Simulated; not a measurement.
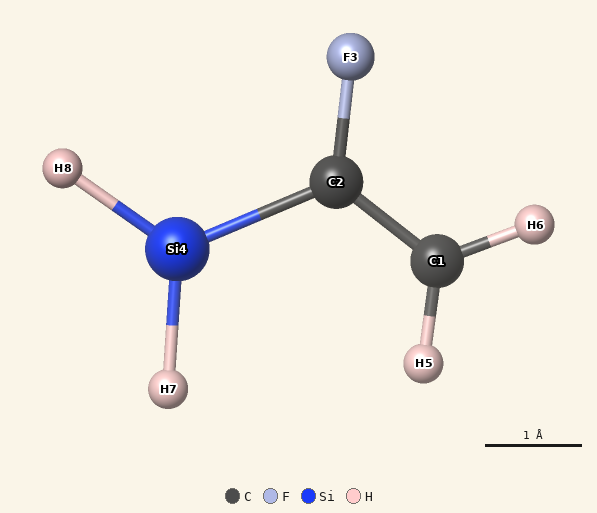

Fig. 1: The input geometry (ball-and-stick view, seen at an oblique angle; atoms are numbered from 1 in the order of the input).

# Single-point calculation of C2H4FSi (charge +1)

System: C2H4FSi, charge +1.
Method: RKS B3LYP-D4/def2-TZVPP.

The geometry comes from this level: PBE0-D4/def2-TZVP.

Input:
```yaml
crystal:
  periodic: [false, false, false]
  atoms:
    - {symbol: C, position_ang: [0.153011, 1.329547, 0.108101]}
    - {symbol: C, position_ang: [0.289211, 0.070816, 0.557544]}
    - {symbol: F, position_ang: [0.861091, -0.195273, 1.718613]}
    - {symbol: Si, position_ang: [-0.327865, -1.289494, -0.457132]}
    - {symbol: H, position_ang: [-0.319408, 1.525842, -0.847633]}
    - {symbol: H, position_ang: [0.510463, 2.177011, 0.687148]}
    - {symbol: H, position_ang: [-0.953436, -0.925524, -1.737582]}
    - {symbol: H, position_ang: [-0.213068, -2.692924, -0.029057]}
basis:
  gaussian: {orbitals: def2-TZVPP}
total_charge: 1
hamiltonian: {xc: {name: B3LYP}, dispersion: d4}
```

Machine: 2 threads of Arm Neoverse V2, 23 GiB of memory available, shared host.

Run as:
```bash
dft run in.yaml --threads 2 --pin off --events-out ev --progress --plain --max-ram 4352MiB
```

Output:
```
Functional definition: B3LYP
  name "B3LYP"
  cite "Stephens, Devlin, Chabalowski & Frisch, J. Phys. Chem. 98, 11623 (1994) doi:10.1021/j100096a001"
  cite "Becke, Phys. Rev. A 38, 3098 (1988) doi:10.1103/PhysRevA.38.3098"
  cite "Lee, Yang & Parr, Phys. Rev. B 37, 785 (1988) doi:10.1103/PhysRevB.37.785"
  cite "Vosko, Wilk & Nusair, Can. J. Phys. 58, 1200 (1980) doi:10.1139/p80-159"
  parameter a0 = 0.2
  parameter ax = 0.72
  parameter ac = 0.81
  exchange = (1 - a0 - ax)*slater_x + ax*b88_x + a0*exact_x
  correlation = (1 - ac)*vwn_rpa_c + ac*lyp_c
1043 factors; their error is unknown
mean field evaluation 1: about -12715.1243 eV, gradient 7.5e1 eV
mean field evaluation 2: about -12668.3585 eV, gradient 1.5e2 eV
mean field evaluation 4: about -12726.4887 eV, gradient 1.2e1 eV
mean field evaluation 8: about -12726.7826 eV, gradient 9.7e-2 eV
mean field evaluation 16: about -12726.7918 eV, gradient 4.4e-5 eV
mean field -12726.79175964 eV, -467.7009706374 hartree, gradient 4.4e-5 eV, S^2 0.000000; 0 other end points of the search recorded, 0 dependent functions left out
reference -12726.79200271 eV, -467.7009795703 hartree; 19, 19 occupied and 172, 172 virtual orbitals, 1043 factors
Total energy: -12726.99994496 eV, -467.7086213070 hartree
```

Results in brief:

| quantity | value |
| --- | --- |
| outcome | converged |
| total energy | −12726.9999 eV |
| mean-field energy | −12726.7920 eV |
| dispersion energy | −0.2079 eV |
| SCF solution under orbital rotations | stable |
| wall time | 2.9 s (CPU time 5.6 s) |
| peak memory | 0.39 GiB |
